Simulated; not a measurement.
**Charge state +1 of B_i (void) in SiC (P6_3mc)**

Wanted: the geometry of B_i (void) at charge +1 in SiC (P6_3mc), and the states that it brings. We take a cell of 108 host atoms with 1 B put in.

Method: plane-wave PAW DFT, r2SCAN; relaxation and single points of a defect supercell at fixed charge in a uniform background.

### 1. The starting structure

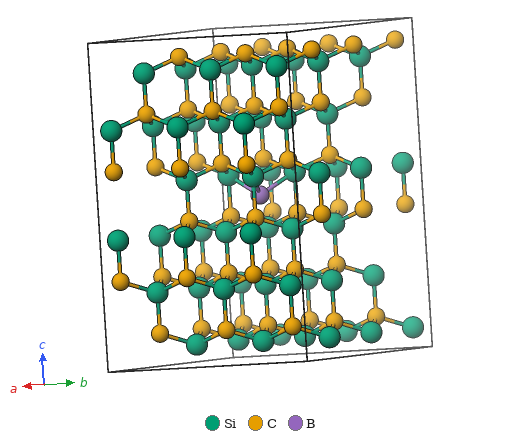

Start, viewed slightly off an axis; silicon teal, carbon orange, boron purple.

The cell holds 109 atoms: 54 Si, 54 C and 1 B. Cell: a = 9.236 Å, b = 9.236 Å, c = 15.108 Å, α = 90.0°, β = 90.0°, γ = 120.0°. It derives from SiC (space group P6_3mc). Nearest the centre at fractional (0.111, 0.222, 0.437): B109 at 0.00 Å, Si5 at 2.01 Å, Si53 at 2.01 Å, Si17 at 2.01 Å, C8 at 2.01 Å, C56 at 2.01 Å, C20 at 2.01 Å, Si74 at 2.37 Å. The cell carries charge +1.

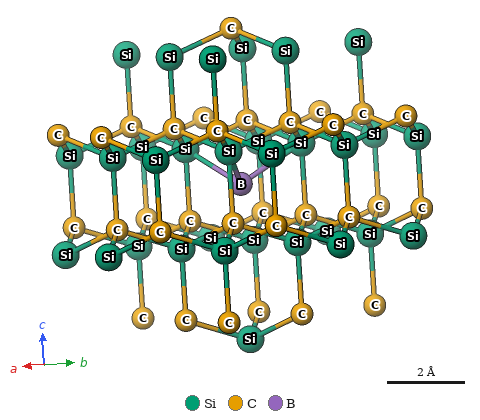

The atoms within 5 Å of the centre.

Screening for the image-charge correction: ε∞ = (7.09, 7.09, 7.35), ε0 = (10.43, 10.43, 10.95), computed on the host (DFPT, PBEsol, on the r2SCAN cell), and a cell off the functional's own equilibrium shifts the ionic part.

The cell's shortest repeat is 9.2 Å.

### 2. Relaxation, r2SCAN

Each atom starts 0.05 Å or so off its site in a random direction: a symmetric start keeps its symmetry, and would miss off-centre moves and Jahn–Teller distortions. Forces are taken at one point at (¼, ¼, ¼). The cell holds 1 electron fewer than the neutral one, with a uniform background that keeps it neutral on the whole.

Input file qp1.relax/input.yaml:

```yaml
crystal:
  lattice:
    - [9.23599493, 0.0, 0.0]
    - [-4.61799746, 7.99860624, 0.0]
    - [0.0, 0.0, 15.1078644]
  atoms:
    - { symbol: Si, position: [0.11111111, 0.22222222, 0.8329854] }
    - { symbol: Si, position: [0.22222222, 0.11111111, 0.3329854] }
    - { symbol: Si, position: [0.22222222, 0.11111111, 0.66650102] }
    - { symbol: Si, position: [0.11111111, 0.22222222, 0.16650102] }
    - { symbol: Si, position: [0.0, 0.0, 0.49972248] }
[... 2 atom lines left out ...]
    - { symbol: C, position: [0.0, 0.0, 0.37436694] }
    - { symbol: C, position: [0.11111111, 0.22222222, 0.70799668] }
    - { symbol: C, position: [0.22222222, 0.11111111, 0.20799668] }
    - { symbol: C, position: [0.22222222, 0.11111111, 0.54152848] }
[... 2 atom lines left out ...]
    - { symbol: Si, position: [0.22222222, 0.44444444, 0.3329854] }
    - { symbol: Si, position: [0.22222222, 0.44444444, 0.66650102] }
[... 1 atom line left out ...]
    - { symbol: Si, position: [0.0, 0.33333333, 0.49972248] }
[... 2 atom lines left out ...]
    - { symbol: C, position: [0.0, 0.33333333, 0.37436694] }
[... 1 atom line left out ...]
    - { symbol: C, position: [0.22222222, 0.44444444, 0.20799668] }
    - { symbol: C, position: [0.22222222, 0.44444444, 0.54152848] }
[... 2 atom lines left out ...]
    - { symbol: Si, position: [0.22222222, 0.77777778, 0.3329854] }
[... 2 atom lines left out ...]
    - { symbol: Si, position: [0.0, 0.66666667, 0.49972248] }
[... 2 atom lines left out ...]
    - { symbol: C, position: [0.0, 0.66666667, 0.37436694] }
[... 2 atom lines left out ...]
    - { symbol: C, position: [0.22222222, 0.77777778, 0.54152848] }
[... 2 atom lines left out ...]
    - { symbol: Si, position: [0.55555556, 0.11111111, 0.3329854] }
[... 2 atom lines left out ...]
    - { symbol: Si, position: [0.33333333, 0.0, 0.49972248] }
[... 2 atom lines left out ...]
    - { symbol: C, position: [0.33333333, 0.0, 0.37436694] }
[... 2 atom lines left out ...]
    - { symbol: C, position: [0.55555556, 0.11111111, 0.54152848] }
[... 2 atom lines left out ...]
    - { symbol: Si, position: [0.55555556, 0.44444444, 0.3329854] }
[... 2 atom lines left out ...]
    - { symbol: Si, position: [0.33333333, 0.33333333, 0.49972248] }
[... 2 atom lines left out ...]
    - { symbol: C, position: [0.33333333, 0.33333333, 0.37436694] }
[... 2 atom lines left out ...]
    - { symbol: C, position: [0.55555556, 0.44444444, 0.54152848] }
[... 2 atom lines left out ...]
    - { symbol: Si, position: [0.55555556, 0.77777778, 0.3329854] }
[... 2 atom lines left out ...]
    - { symbol: Si, position: [0.33333333, 0.66666667, 0.49972248] }
[... 2 atom lines left out ...]
    - { symbol: C, position: [0.33333333, 0.66666667, 0.37436694] }
[... 2 atom lines left out ...]
    - { symbol: C, position: [0.55555556, 0.77777778, 0.54152848] }
[... 2 atom lines left out ...]
    - { symbol: Si, position: [0.88888889, 0.11111111, 0.3329854] }
    - { symbol: Si, position: [0.88888889, 0.11111111, 0.66650102] }
[... 1 atom line left out ...]
    - { symbol: Si, position: [0.66666667, 0.0, 0.49972248] }
[... 2 atom lines left out ...]
    - { symbol: C, position: [0.66666667, 0.0, 0.37436694] }
[... 1 atom line left out ...]
    - { symbol: C, position: [0.88888889, 0.11111111, 0.20799668] }
    - { symbol: C, position: [0.88888889, 0.11111111, 0.54152848] }
[... 2 atom lines left out ...]
    - { symbol: Si, position: [0.88888889, 0.44444444, 0.3329854] }
[... 2 atom lines left out ...]
    - { symbol: Si, position: [0.66666667, 0.33333333, 0.49972248] }
[... 2 atom lines left out ...]
    - { symbol: C, position: [0.66666667, 0.33333333, 0.37436694] }
[... 2 atom lines left out ...]
    - { symbol: C, position: [0.88888889, 0.44444444, 0.54152848] }
[... 2 atom lines left out ...]
    - { symbol: Si, position: [0.88888889, 0.77777778, 0.3329854] }
[... 2 atom lines left out ...]
    - { symbol: Si, position: [0.66666667, 0.66666667, 0.49972248] }
[... 2 atom lines left out ...]
    - { symbol: C, position: [0.66666667, 0.66666667, 0.37436694] }
[... 2 atom lines left out ...]
    - { symbol: C, position: [0.88888889, 0.77777778, 0.54152848] }
[... 1 atom line left out ...]
    - { symbol: B, position: [0.111111, 0.222222, 0.437048] }
  host:
    repeats: [3, 3, 1]
    atoms:
      - { symbol: Si, position: [0.33333333, 0.66666667, 0.8329854] }
      - { symbol: Si, position: [0.66666667, 0.33333333, 0.3329854] }
      # ... 10 more atoms of the perfect host
total_charge: 1
basis:
  ecutwfc: 500
  xc_grid: 2
hamiltonian:
  xc: r2scan
  pseudopotentials: { kind: paw, paw: { folder: soft_1 } }
kpoints:
  mp_grid: { grid: [1, 1, 1], shift: [0.25, 0.25, 0.25] }
scf:
  occupations: { method: fixed }
  max_iter: 80
output:
  forces: true
  charged_corrections:
    epsilon: [7.09, 7.09, 7.35]
    static_epsilon: [10.43, 10.43, 10.95]
    defect_position: [0.111111, 0.222222, 0.437048]
relax:
  f_tol: 0.02
  max_steps: 80
  random_displacement: { amplitude: 0.05, seed: 582 }
checkpoint:
  write: "../qp1.relax.run"
  compress: false
  write_wavefunctions: true
  write_every: 100000
```

Command:

```sh
> dft run input.yaml --threads 4 --pin off --max-ram 15073MiB --backend cpu --events-out ev --progress --plain --runs-dir out
```

Numbers of over 12 decimals in the logs are rounded to 6 here.

Output:

```text
[... repeated set-up lines and file paths are left out, and long positions are rounded to six places ...]
Engine: dft, aarch64-unknown-linux-gnu
Pseudopotentials: kind: paw
Pseudopotential: Si, paw, valence charge 4, recommended cutoff 500 eV (meta_gga), soft_1/Si.paw
Pseudopotential: C, paw, valence charge 4, recommended cutoff 500 eV (meta_gga), soft_1/C.paw
Pseudopotential: B, paw, valence charge 3, recommended cutoff 500 eV (meta_gga), soft_1/B.paw
Functional definition: r2SCAN
  parameter k0 = 0.174
  parameter k1 = 0.065
  parameter a1 = 4.9479
  exchange = r2scan_x(k0 = k0, k1 = k1, a1 = a1)
  correlation = r2scan_c
Crystal: 109 atoms, lattice volume = 1116.095 Å³
Basis set: ecut = 500 eV, 28399 PW (Γ), exchange–correlation on 144×144×240 points (8 copies of the dense FFT grid, shifted against one another)
Bands: 326, of which v1, the nominal top of the filled ones, is band 217 counted from 1 (216 counted from 0)
Symmetry: 1 space group operations
k-points: 1
Non-local potential: Si, projectors of the file, l = 0: 2, l = 1: 2, l = 2: 1
Non-local potential: C, projectors of the file, l = 0: 2, l = 1: 2, l = 2: 1
Non-local potential: B, projectors of the file, l = 0: 2, l = 1: 2, l = 2: 1
PAW form: soft (Blöchl's): semilocal exchange-correlation on the pseudo side does not see the compensation charge
PAW frozen core: Si, regenerated for the run's functional (the file was generated under x = pbe(κ = 0.804, μ = 0.219515), c = pbe(β = 0.066725))
PAW frozen core: C, regenerated for the run's functional (the file was generated under x = pbe(κ = 0.804, μ = 0.219515), c = pbe(β = 0.066725))
PAW frozen core: B, regenerated for the run's functional (the file was generated under x = pbe(κ = 0.804, μ = 0.219515), c = pbe(β = 0.066725))
PAW one-centre angular grid: Si, 302 points (default); XC on 160 Gauss nodes
PAW one-centre angular grid: C, 302 points (default); XC on 219 of its mesh's 2255 points in the sphere
PAW one-centre angular grid: B, 302 points (default); XC on 223 of its mesh's 2233 points in the sphere
Initial density: superposition of atomic densities (chi_scale 0.1, normalization cell, long waves kept (reshape's long-wave potential 0.07 eV rms))
Initial wavefunctions: pseudopotential atomic-orbital guess
Functional: x = r2scan, c = r2scan; τ floored in thin density (d = 2e-4 eV/Å³)
SCF iter   1: F=—  HF=-48351.194695 eV  |F-HF|=—  |Δ(HF+E_count)|=         —  Δρ=1.33e-1  dr2=2.45e2  dr2_τ=2.75e1  ethr=3.10e-3  ⟨swp⟩=5.0  Hψ=1121  notcnv=0  defer=107
preconditioner: auto → Resta (q_TF=auto, 2.331 Å⁻¹)  ε∞=3.9  [insulator: Δε(μ)=2.621 eV  Ē_g=13.628 eV  n_scr=244 (ndim 8)  ℏωp=23.2 eV  f_vac=0.000  ε∞_Penn≈3.9]
SCF iter   2: F=—  HF=-48290.096103 eV  |F-HF|=—  |Δ(HF+E_count)|=    6.11e1  Δρ=4.90e-2  dr2=2.53e1  dr2_τ=2.80e0  ethr=3.10e-3  ⟨swp⟩=3.0  Hψ=686  notcnv=0  defer=104
SCF iter   3: F=—  HF=-48291.514629 eV  |F-HF|=—  |Δ(HF+E_count)|=    1.42e0  Δρ=1.87e-2  dr2=2.60e0  dr2_τ=8.90e-2  ethr=3.10e-3  ⟨swp⟩=3.0  Hψ=501  notcnv=0  defer=106
SCF iter   4: F=—  HF=-48292.021377 eV  |F-HF|=—  |Δ(HF+E_count)|=   5.07e-1  Δρ=1.85e-3  dr2=3.95e-2  dr2_τ=4.86e-3  ethr=6.00e-4  ⟨swp⟩=3.0  Hψ=444  notcnv=0  defer=107
SCF iter   5: F=—  HF=-48292.023498 eV  |F-HF|=—  |Δ(HF+E_count)|=   2.12e-3  Δρ=5.62e-4  dr2=3.09e-3  dr2_τ=2.31e-4  ethr=9.10e-6  ⟨swp⟩=3.0  Hψ=447  notcnv=0  defer=107
SCF iter   6: F=—  HF=-48292.024060 eV  |F-HF|=—  |Δ(HF+E_count)|=   5.62e-4  Δρ=1.40e-4  dr2=3.07e-4  dr2_τ=2.03e-5  ethr=7.12e-7  ⟨swp⟩=2.0  Hψ=491  notcnv=0  defer=107
SCF iter   7: F=—  HF=-48292.024083 eV  |F-HF|=—  |Δ(HF+E_count)|=   2.30e-5  Δρ=4.15e-5  dr2=2.86e-5  dr2_τ=1.81e-6  ethr=7.07e-8  ⟨swp⟩=2.0  Hψ=442  notcnv=0  defer=107
SCF iter   8: F=-48292.024083 eV  HF=-48292.024083 eV  |F-HF|=7.53e-7  |Δ(HF+E_count)|=   5.00e-7  Δρ=1.24e-5  dr2=2.20e-6  dr2_τ=1.46e-7  ethr=2.30e-9  ⟨swp⟩=5.0  Hψ=928  notcnv=0
SCF 1 converged in 8 iterations: F = -48292.024083 eV  dr2 = 2.20e-6
  greatest PAW one-centre occupation: 0.671 electrons in one spin orbital (limit 2), on the C atom at site 7 (counted from 0), in its partial waves of l = 0
relax step   1: F+E_penalty+E_count = -48292.02408254 eV  Δ(F+E_penalty+E_count) = +0.000e0 eV  max|allowed force component| = 3.389e0 eV/Å  Δτ_max = 0.0000 Å  (8 SCF iters, dr2 threshold 1.00e-5 eV, accepted)
[... the SCF cycles and remarks between the steps are left out from here to the last step ...]
relax step   2: F+E_penalty+E_count = -48295.93113466 eV  Δ(F+E_penalty+E_count) = -3.907e0 eV  max|allowed force component| = 3.590e0 eV/Å  Δτ_max = 0.1048 Å  (6 SCF iters, dr2 threshold 1.00e-4 eV, accepted)
relax step   3: F+E_penalty+E_count = -48297.70532965 eV  Δ(F+E_penalty+E_count) = -1.774e0 eV  max|allowed force component| = 1.887e0 eV/Å  Δτ_max = 0.1961 Å  (6 SCF iters, dr2 threshold 1.00e-4 eV, accepted)
relax step   4: F+E_penalty+E_count = -48297.93763720 eV  Δ(F+E_penalty+E_count) = -2.323e-1 eV  max|allowed force component| = 3.449e-1 eV/Å  Δτ_max = 0.1924 Å  (5 SCF iters, dr2 threshold 1.00e-4 eV, accepted)
relax step   5: F+E_penalty+E_count = -48297.92553059 eV  Δ(F+E_penalty+E_count) = +1.211e-2 eV  max|allowed force component| = 4.629e-1 eV/Å  Δτ_max = 0.0382 Å  (5 SCF iters, dr2 threshold 7.43e-6 eV, rejected (line search))
relax step   6: F+E_penalty+E_count = -48297.96261614 eV  Δ(F+E_penalty+E_count) = -2.498e-2 eV  max|allowed force component| = 5.972e-2 eV/Å  Δτ_max = 0.0191 Å  (6 SCF iters, accepted)
SCF iter   1: F=—  HF=-48297.964088 eV  |F-HF|=—  |Δ(HF+E_count)|=         —  Δρ=2.65e-4  dr2=8.33e-4  dr2_τ=7.62e-4  ethr=2.03e-6  ⟨swp⟩=5.0  Hψ=622  notcnv=0  defer=107
SCF iter   2: F=—  HF=-48297.964048 eV  |F-HF|=—  |Δ(HF+E_count)|=   3.99e-5  Δρ=1.45e-4  dr2=2.12e-4  dr2_τ=1.68e-6  ethr=1.92e-7  ⟨swp⟩=2.0  Hψ=456  notcnv=0  defer=107
SCF iter   3: F=—  HF=-48297.964006 eV  |F-HF|=—  |Δ(HF+E_count)|=   4.20e-5  Δρ=2.35e-5  dr2=3.83e-6  dr2_τ=4.00e-7  ethr=4.89e-8  ⟨swp⟩=2.0  Hψ=439  notcnv=0  defer=104
SCF iter   4: F=—  HF=-48297.963570 eV  |F-HF|=—  |Δ(HF+E_count)|=   4.36e-4  Δρ=6.57e-6  dr2=2.96e-7  dr2_τ=1.71e-8  ethr=8.82e-10  ⟨swp⟩=2.0  Hψ=439  notcnv=0  defer=104
SCF iter   5: F=-48297.963570 eV  HF=-48297.963570 eV  |F-HF|=1.47e-8  |Δ(HF+E_count)|=   1.98e-7  Δρ=1.40e-6  dr2=3.02e-8  dr2_τ=3.45e-9  ethr=2.30e-11  ⟨swp⟩=4.0  Hψ=965  notcnv=0
SCF 7 converged in 5 iterations: F = -48297.963570 eV  dr2 = 3.02e-8
relax step   7: F+E_penalty+E_count = -48297.96357021 eV  Δ(F+E_penalty+E_count) = -9.541e-4 eV  max|allowed force component| = 8.665e-3 eV/Å  Δτ_max = 0.0039 Å  (5 SCF iters, accepted)
NSCF: frozen V_eff on 1 k-points
the band table was solved once a step of the walk had ended and its energy, with any forces and stress, was formed, with the checks that follow a solve (1738 applications of the Hamiltonian). They found nothing against the state; [...]
iter 1 solved again at ethr=6.99e-12 eV; its pass at ethr=3.10e-3 eV (dr2=3.03e-8 eV) is discarded
SCF iter   1: F=—  HF=-48297.963570 eV  |F-HF|=—  |Δ(HF+E_count)|=         —  Δρ=1.40e-6  dr2=3.03e-8  dr2_τ=3.45e-9  ethr=6.99e-12  ⟨swp⟩=1.0  Hψ=905  notcnv=0
SCF iter   2: F=-48297.963570 eV  HF=-48297.963570 eV  |F-HF|=1.73e-9  |Δ(HF+E_count)|=   1.97e-9  Δρ=5.73e-7  dr2=3.19e-9  dr2_τ=2.87e-10  ethr=6.97e-12  ⟨swp⟩=4.0  Hψ=765  notcnv=0
SCF 8 converged in 2 iterations: F = -48297.963570 eV  dr2 = 3.19e-9
NSCF: frozen V_eff on 1 k-points
the band table was solved once a step of the walk had ended and its energy, with any forces and stress, was formed, with the checks that follow a solve (1060 applications of the Hamiltonian). They found nothing against the state; [...]
SCF converged after 2 iterations
Free energy (F): -48297.963570 eV
Harris-Foulkes:  -48297.963570 eV  (|F-HF|=1.73e-9)
Internal energy: -48297.963570 eV  (E = F + TS)
E sigma→0 (E₀):  -48297.963570 eV
Fermi energy:    10.680809 eV
--- Per-component energies (eV) ---
  E_band       = 1394.755257
  E_kinetic    = 7251.302285
  E_local      = -5148.707338  (includes V_loc(G=0)·N_el)
  E_nonlocal   = 2382.457676
  E_hartree    = 1755.980311
  E_xc         = -5501.978110
  E_vxc        = -6393.503465  (∫ρ·V_xc dr)
  E_paw        = -33552.918778  (= ΣΔE_a)
  E_vpaw       = -506.457193  (= ΣTr[D̂ρ^β])
  E_aug_tail   = 0.000799  (compensation charges beyond the density's cutoff)
  E_vtau       = 297.701969  (kinetic-family band-sum trace: ∫τ·v_τ [+ j·A + Jᵃ·Aᵃ] dr)
  E_ewald      = -15478.616796
  E_core_change = -5.483619  (= ΣΔE_core)
  E_smearing   = -0.000000  (= −TS)
  E_closure    = 0.000000  (closes the sum)
  E_deformation_potential = 18.203055  (in the stress; not in F)
  Σ components = -48297.963570   (vs F -48297.963570, Δ=0.00e0)
--- Forces (eV/Å), atoms counted from 1 ---
  atom   1  Si     0.00026361    -0.00039087    -0.00091215
  atom   2  Si    -0.00062717     0.00558020     0.00026870
  [... 2 atoms left out ...]
  atom   5  Si     0.00210616     0.00155989     0.00799872
  [... 2 atoms left out ...]
  atom   8  C     -0.00245579     0.00023734    -0.00516178
  [... 5 atoms left out ...]
  atom  14  Si     0.00058051    -0.00268471    -0.00132758
  [... 2 atoms left out ...]
  atom  17  Si     0.00064322    -0.00224822    -0.00633718
  [... 2 atoms left out ...]
  atom  20  C      0.00177275     0.00245443     0.00174115
  [... 32 atoms left out ...]
  atom  53  Si    -0.00697036    -0.00734019    -0.00890448
  [... 2 atoms left out ...]
  atom  56  C      0.00636131     0.00596155    -0.00337431
  [... 17 atoms left out ...]
  atom  74  Si     0.00037141     0.00129516    -0.00095212
  [... 34 atoms left out ...]
  atom 109  B     -0.00789392     0.00677966    -0.00159695
  max |Σ_I F_I| component: 2.72e-2 eV/Å
--- Charged-cell corrections in eV (Makov–Payne, q = +1.000 e, ε = [10.430, 10.430, 10.950]) ---
  F (periodic)     = -48297.963570  (uncorrected; the corrections below are reported, never added to it)
  E_corr1          = +0.166523  (monopole, q²α_M/2ε̄L, of the cell on which ε is isotropic)
  F Makov-Payne    = -48297.797048  (F + E_corr1; no measured alignment; for a localised charge, not one spread in a band: unchecked)
  no potential alignment in this run, which stands beside a crystal: run the host's input off dft write-host-input, and read the two finished runs by dft place-levels (neither reads a slab, a wire or a sheet, whose cell leaves a vacuum)
--- Band table (eV) ---
  k-point 0: bands = ["-7.1347", "-6.2845", "-6.0375", "-5.9625", [... 318 left out ...] "18.1776", "18.2021", "18.2302", "18.2689"]
--- Relaxed structure (7 steps of the walk, 6 accepted, 0 SCFs on fresh bases) ---
  F+E_penalty+E_count = -48297.96357021 eV   max|allowed force component| = 8.665e-3 eV/Å
  atoms:
    - { symbol: Si, position: [0.112095, 0.221665, 0.833601] }
    - { symbol: Si, position: [0.228661, 0.105070, 0.327477] }
    [... 2 atoms left out ...]
    - { symbol: Si, position: [0.004550, 0.009150, 0.503278] }
    [... 2 atoms left out ...]
    - { symbol: C, position: [0.004666, 0.009891, 0.375055] }
    [... 5 atoms left out ...]
    - { symbol: Si, position: [0.229394, 0.458445, 0.327460] }
    [... 2 atoms left out ...]
    - { symbol: Si, position: [0.004451, 0.329464, 0.503433] }
    [... 2 atoms left out ...]
    - { symbol: C, position: [0.004861, 0.329016, 0.375587] }
    [... 32 atoms left out ...]
    - { symbol: Si, position: [0.324616, 0.329377, 0.503304] }
    [... 2 atoms left out ...]
    - { symbol: C, position: [0.323876, 0.329269, 0.374971] }
    [... 17 atoms left out ...]
    - { symbol: Si, position: [0.875516, 0.104531, 0.327492] }
    [... 34 atoms left out ...]
    - { symbol: B, position: [0.111332, 0.222786, 0.404037] }
```

The job ended after 3.4 min (4 threads of Arm Neoverse V2, shared host; peak memory 3 GiB; 13 min of CPU time).

Step by step:

```
step  energy less that of the first step (eV)  largest force component (eV/Å)
   1                                   0.0000                          3.3888
   2                                  -3.9071                          3.5900
   3                                  -5.6812                          1.8866
   4                                  -5.9136                          0.3449
   5                                  -5.9014                          0.4629
   6                                  -5.9385                          0.0597
   7                                  -5.9395                          0.0087
```

Relaxation step 5 was tried and not accepted.

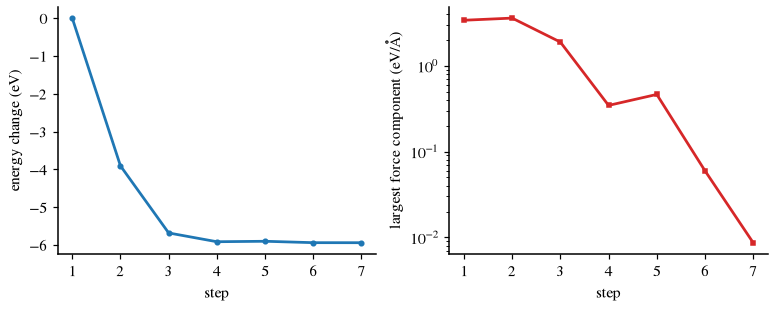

Energy and largest force along the relaxation.

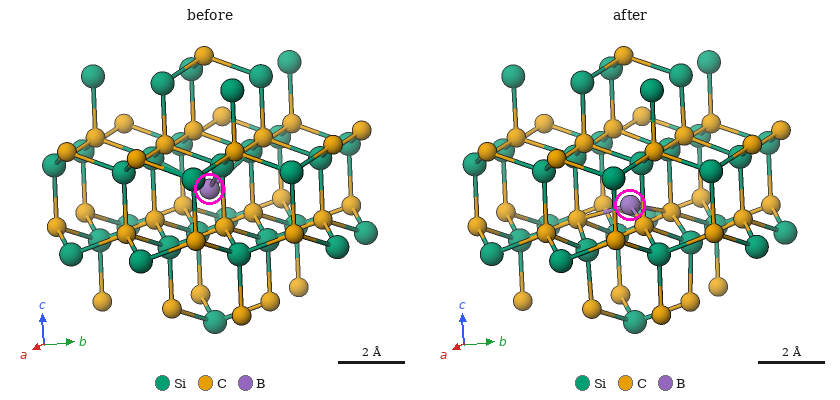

Before and after: the atoms that start within 5 Å of the centre. B109, which moves most, is ringed if it is among them.

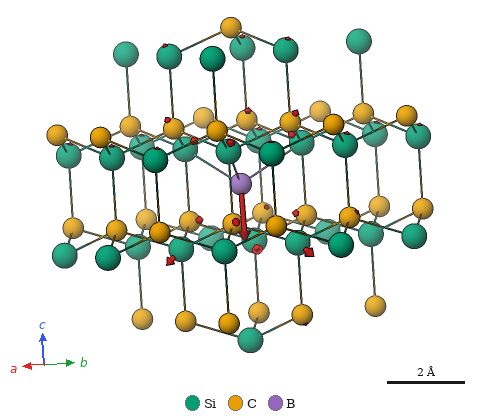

Displacements in the relaxation from the typed sites near the centre, exaggerated, the mean shift taken out; the longest in the cell stands for 0.50 Å.

The atoms that moved most (Å, from the sites as typed, ahead of the random displacement, the mean shift of all atoms taken out):

```
atom      dx      dy      dz  length
B109  -0.006   0.005  -0.501   0.501
Si14  -0.004   0.112  -0.085   0.141
Si74  -0.098  -0.052  -0.085   0.140
 Si2   0.082  -0.048  -0.085   0.128
Si53  -0.068  -0.031   0.052   0.091
 Si5  -0.006   0.074   0.052   0.090
Si17   0.054  -0.030   0.054   0.082
 C56  -0.074  -0.032   0.007   0.081
```

The largest force component ends at 0.0087 eV/Å, within the tolerance of 0.02 eV/Å. The energy fell by 5.94 eV, counted from the randomly displaced start.

Neighbours of B109 at the end:

```
atom  distance (Å)
 C20         1.755
 C56         1.756
  C8         1.758
 Si2         2.207
Si14         2.212
Si74         2.212
Si53         2.271
 Si5         2.273
Si17         2.274
```

[end of part 1 of 2]

[Logs are printed without paths, hosts, clocks, repeated set-up lines and the standing remarks that a program may print on its own settings, such as how far it seeks lower states.]

[Hosts, paths, dates, database ids (printed as entryN), source tags and the programs' standing remarks are cut or masked in the printed files.]

[A defect's name tells the site on which it was built; relaxed atoms can leave that site.]

[For some hosts the program warned that the k-mesh of the response run may be too coarse for force constants and the static dielectric constant; such warnings are not shown here.]
